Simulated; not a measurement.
# WOF4: single-point calculation

WOF4, multiplicity 3, computed with UKS PBE0-D4/def2-TZVPD.

The geometry comes from this level: r2SCAN-D4/def2-SVPD.

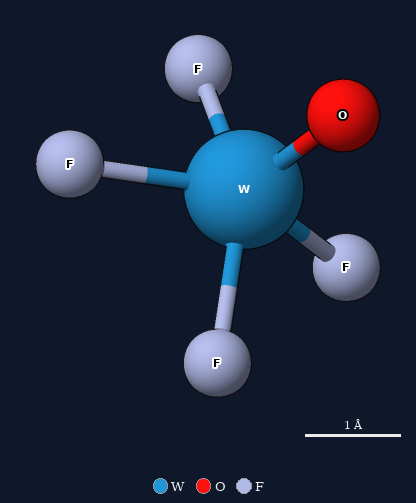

The structure as given in the input (ball-and-stick view, seen at a tilt). Sticks mark near contacts. Bond lengths as drawn: F–W 1.94 Å and O–W 1.71 Å.

### Input
```yaml
crystal:
  periodic: [false, false, false]
  atoms:
    - {symbol: W, position_ang: [0.000295, -0.000500, 0.124861]}
    - {symbol: O, position_ang: [0.003941, -0.007039, 1.835242]}
    - {symbol: F, position_ang: [1.843264, 0.013731, -0.495155]}
    - {symbol: F, position_ang: [-0.012901, 1.847083, -0.481726]}
    - {symbol: F, position_ang: [-1.845331, -0.009921, -0.487293]}
    - {symbol: F, position_ang: [0.010742, -1.843364, -0.495940]}
basis:
  gaussian: {orbitals: def2-TZVPD}
magnetization: {spin_polarized: true, initial_magnetization: 2}
hamiltonian: {xc: pbe0, dispersion: d4}
scf: {omitted_lower_state_checks: [starts]}
output: {orbitals: {seedname: orbitals}}
```

Launched with:
```bash
dft run in.yaml --threads 4 --pin off --events-out ev --progress --plain --max-ram 4787MiB
```

### Output
```
Functional definition: PBE0
  name "PBE0"
  cite "Adamo & Barone, J. Chem. Phys. 110, 6158 (1999) doi:10.1063/1.478522"
  cite "Perdew, Burke & Ernzerhof, Phys. Rev. Lett. 77, 3865 (1996) doi:10.1103/PhysRevLett.77.3865"
  parent pbe
  parameter a = 0.25
  parameter kappa = 0.804
  parameter beta = 0.06672455060314922
  exchange = (1 - a)*pbe_x(kappa = kappa, mu = beta*pi^2/3) + a*exact_x
  correlation = pbe_c(beta = beta)
these checks for a lower state are left out or cut short: starts
1388 factors; their error is unknown
mean field evaluation 1: about -14724.3450 eV, gradient 5.8e1 eV
mean field evaluation 2: about -14577.6123 eV, gradient 1.8e2 eV
mean field evaluation 4: about -14727.7765 eV, gradient 4.4e1 eV
mean field evaluation 8: about -14735.2283 eV, gradient 3.4e0 eV
mean field evaluation 16: about -14735.3332 eV, gradient 6.2e-2 eV
mean field evaluation 32: about -14735.5379 eV, gradient 1.6e0 eV
mean field -14735.55080172 eV, -541.5215038481 hartree, gradient 9.4e-6 eV, S^2 2.010201; 0 other end points of the search recorded, 0 dependent functions left out
reference -14735.55085415 eV, -541.5215057750 hartree; 30, 28 occupied and 213, 215 virtual orbitals, 1388 factors
Total energy: -14735.65754366 eV, -541.5254265420 hartree
Checks for a lower state left out: starts
```

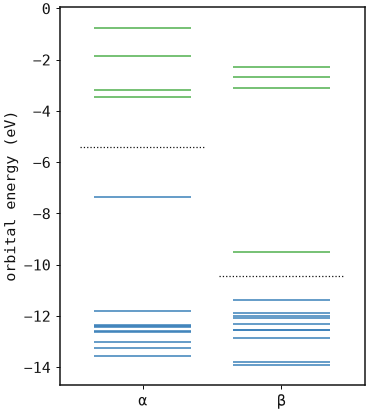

Orbital energies near the frontier for α and β spins; the dotted line parts filled from empty levels, and levels within 0.02 eV of each other stand side by side. α: highest filled −7.36 eV, lowest empty −3.45 eV, 3.91 eV apart; β: highest filled −11.40 eV, lowest empty −9.49 eV, 1.91 eV apart.

### Key numbers

```json
{"quantity": "outcome", "value": "converged"}
{"quantity": "total energy", "value": "−14735.6575 eV"}
{"quantity": "mean-field energy", "value": "−14735.5509 eV"}
{"quantity": "dispersion energy", "value": "−0.1067 eV"}
{"quantity": "⟨S²⟩", "value": "2.010"}
{"quantity": "SCF solution under orbital rotations", "value": "stable"}
{"quantity": "HOMO (either spin)", "value": "−7.36 eV"}
{"quantity": "LUMO (either spin)", "value": "−9.49 eV"}
{"quantity": "hardware", "value": "4 threads of Arm Neoverse V1, 23 GiB of memory available, shared host"}
{"quantity": "wall time", "value": "32 s (CPU time 2 min)"}
{"quantity": "peak memory", "value": "1.2 GiB"}
```
